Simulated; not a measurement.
# CsC2O2: a trial structure relaxed

Where does CsC2O2 go from the start given, CaSi2Ni2 type (I4/mmm, No. 139)?

A COD entry behind a cell of this session may itself be a prediction, so a difference from it is no test against experiment.

Computed with an electronic-structure code (DFT PBEsol, scalar-relativistic, plane waves, PAW, unless a step's input says otherwise).

1 further run of the same task is left out (set aside as unsound or not needed).

## 1. The starting structure

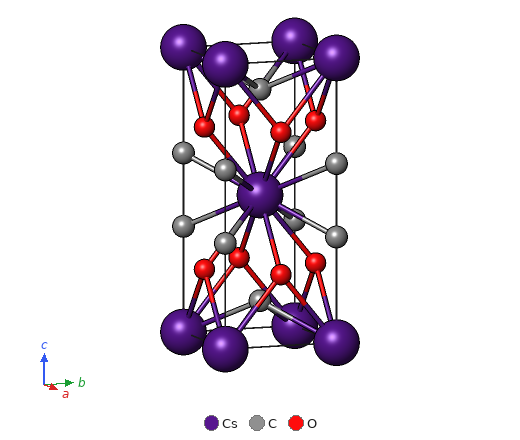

The starting structure, seen slightly off an axis (caesium purple, carbon grey, oxygen red). Atoms on the faces are drawn again on the opposite ones. The cell drawn here is the conventional one.

As a file:

```
CELL_PARAMETERS angstrom
-2.17432 2.17432 5.27465
2.17432 -2.17432 5.27465
2.17432 2.17432 -5.27465
ATOMIC_POSITIONS crystal
Cs 0.00000 0.00000 0.00000
C 0.37110 0.37110 0.00000
C 0.62890 0.62890 0.00000
O 0.25000 0.75000 0.50000
O 0.75000 0.25000 0.50000
```

## 2. Quick check of gap, pressure and forces

File input.yaml:

```yaml
crystal:
  lattice:
    - [-2.1743199634, 2.1743199634, 5.2746482784]
    - [2.1743199634, -2.1743199634, 5.2746482784]
    - [2.1743199634, 2.1743199634, -5.2746482784]
  atoms:
    - { symbol: Cs, position: [0.0, 0.0, 0.0] }
    - { symbol: C, position: [0.3711, 0.3711, 0.0] }
    - { symbol: C, position: [0.6289, 0.6289, 0.0] }
    - { symbol: O, position: [0.25, 0.75, 0.5] }
    - { symbol: O, position: [0.75, 0.25, 0.5] }
basis:
  ecutwfc: 420
kpoints:
  mp_grid: { grid: [6, 6, 6] }
hamiltonian:
  xc: pbesol
scf:
  occupations: { method: gaussian, width: 0.1 }
  lower_state_search: "off"
output:
  forces: true
  stress: true
  eigenvalues: true
```

On the command line:

```sh
> dft run input.yaml --threads 1 --pin off --max-ram 2560MiB --backend cpu --events-out ev --progress --plain --runs-dir out
```

Output (excerpt; [...] marks lines left out):

```text
Warning: RAYON_NUM_THREADS=1 ignored (pool sized by the plan → 1); use --threads N
[...]
Pseudopotentials: kind: paw
Pseudopotential: Cs, paw, valence charge 9, recommended cutoff 420 eV (normal), Cs.paw
Pseudopotential: C, paw, valence charge 4, recommended cutoff 420 eV (normal), C.paw
Pseudopotential: O, paw, valence charge 6, recommended cutoff 420 eV (normal), O.paw
Functional definition: PBEsol
[...]
Crystal: 5 atoms, lattice volume = 99.747 Å³
Basis set: ecut = 420 eV, 1945 PW (Γ), exchange–correlation on 90×90×90 points (8 copies of the dense FFT grid, shifted against one another)
Bands: 20, of which v1, the nominal top of the filled ones, is band 15 counted from 1 (14 counted from 0)
Symmetry: 16 space group operations
[...]
Fermi energy:    3.051988 eV
[...]
--- Forces (eV/Å), atoms counted from 1 ---
  atom   1  Cs    -0.00000000     0.00000000     0.00000000
  atom   2  C      0.00000000     0.00000000    -2.53707920
  atom   3  C      0.00000000    -0.00000000     2.53707920
  atom   4  O      0.00000000     0.00000000     0.00000000
  atom   5  O     -0.00000000    -0.00000000     0.00000000
[...]
--- Stress (GPa, compression-positive) ---
      -13.877016       0.000000      -0.000000
        0.000000     -13.877016       0.000000
       -0.000000      -0.000000     -21.128971
  P = ⅓ Tr σ = -16.2943 GPa (-162.943 kbar)
--- Band table (eV; the first three rows and the last of 30) ---
  k-point 0: bands = ["-17.3265", "-13.3330", "-12.7479", "-5.8126", "-5.5244", "-4.0201", "-4.0201", "-3.6831", "0.1552", "0.1552", "1.5836", "1.6421", "1.6421", "1.9297", "1.9869", "3.7825", "3.7825", "4.5087", "4.6415", "4.6415"]
[...]
```

It took 5.4 s on 1 thread of Arm Neoverse V1, shared host; peak memory 0.4 GiB.

Read-out: pressure -16.3 GPa, largest force 2.54 eV/Å, gap on this mesh none (metal). Stress or forces are large, so a loose relaxation on a coarse mesh comes first.

(Continued in part 2 of 3.)
